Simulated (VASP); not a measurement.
# Which band structure is which?

MoS₂ and MoTe₂ in one structure type (P6₃/mmc), both computed with r²SCAN in VASP. They differ in one element alone, S and Te, which stand in one column of the periodic table. Each panel has its zero at its own valence-band top.

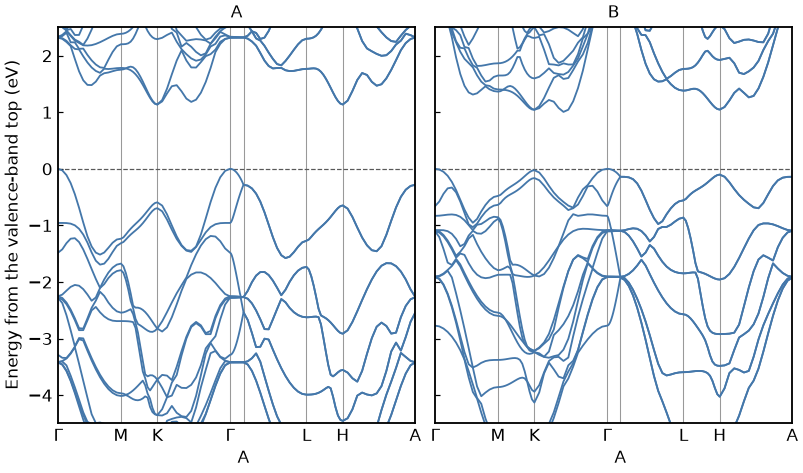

**Which panel shows which compound? The gap falls down the column in these runs.**

A is MoS₂ and B is MoTe₂.

| compound | a (Å) | gap on the path (eV) | kind | valence top | conduction bottom |
| --- | --- | --- | --- | --- | --- |
| MoS₂ | 3.18 | 1.14 | indirect | Γ | K and H |
| MoTe₂ | 3.56 | 1.01 | indirect | Γ | between K and Γ (about 40 % of the way from K) |

Both gaps are indirect on this path. Spin–orbit coupling is left out, which matters most for the heaviest of them.

What the underlying runs cost (VASP, SCF and bands, r2SCAN, 6 atoms, cutoff 400 eV), on shared hosts:

| formula | k-mesh | hardware | wall time |
| --- | --- | --- | --- |
| MoS2 | 8×8×2 | 4 MPI ranks of AMD EPYC 7R43 (Zen 3) | 5.7 min |
| Te2Mo | 9×9×2 | 4 MPI ranks of Intel Xeon Platinum 8488C (Sapphire Rapids) | 5.6 min |
